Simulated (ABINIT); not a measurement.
System: Nb.

The calculation's input:

```
# Pseudopotentials
pp_dirpath "./"
pseudos "41_Nb_13_1.5_1.7_pbe_n_v1.0.psp8"

# Structure
acell 5.4462775076 5.4462775076 5.4462775076
rprim
    -0.5773502692     0.5773502692     0.5773502692
     0.5773502692    -0.5773502692     0.5773502692
     0.5773502692     0.5773502692    -0.5773502692
ntypat 1
znucl 41
natom 1
typat 1
xcart
     0.0000000000     0.0000000000     0.0000000000

# Plane-wave basis
ecut 816.341587 eV

# k points
kptopt 1
ngkpt 8 8 8
nshiftk 1
shiftk 0.0 0.0 0.0

# Exchange and correlation
ixc -402
fockdownsampling 2 2 2

# Bands and occupations
nband 11
occopt 3
tsmear 0.05 eV

# SCF cycle
nstep 60
toldfe 1.0e-7

# Output
iomode 3
prtwf 0
prteig 0
prtebands 0
prtden 1
prtvha 1
prtvclmb 1
prtpot 1
prtelf 1
```

Command:

```sh
mpirun --bind-to none -np 4 abinit run.abi > log 2>&1
```

Below, planes, directions and counts refer to the conventional cell (a = 3.33 Å, b = 3.33 Å, c = 3.33 Å, α = 90.00°, β = 90.00°, γ = 90.00°).

Space group Im-3m.

All numbers below come from ABINIT Kohn-Sham DFT of a periodic cell, B3LYP, SPMS NC PBE v1.0 (ABINIT 10.8.3).

Predict the valence pseudo-density and electron localisation function between the atoms.

Answer. Nb–Nb (2.88 Å): ρ is about 0.28 e/Å³ halfway; the ELF is about 0.20 at the midpoint (no localised pair shows between them).

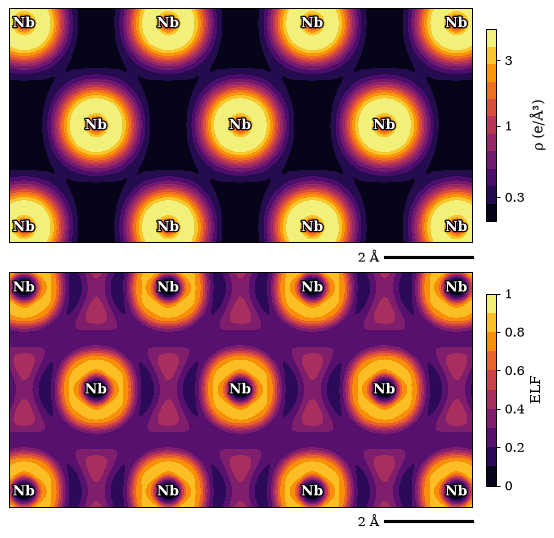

Computed valence pseudo-density and electron localisation function on the (110) plane of the conventional cell, in this order. 

Core electrons are replaced by pseudopotentials, and the valence fields are smoothed inside the atomic spheres.

Run time: the B3LYP single point behind this needed 3.8 min of wall time on 4 MPI ranks of AMD EPYC 9R45 (Zen 5). The host was shared with other jobs, which can slow a run.
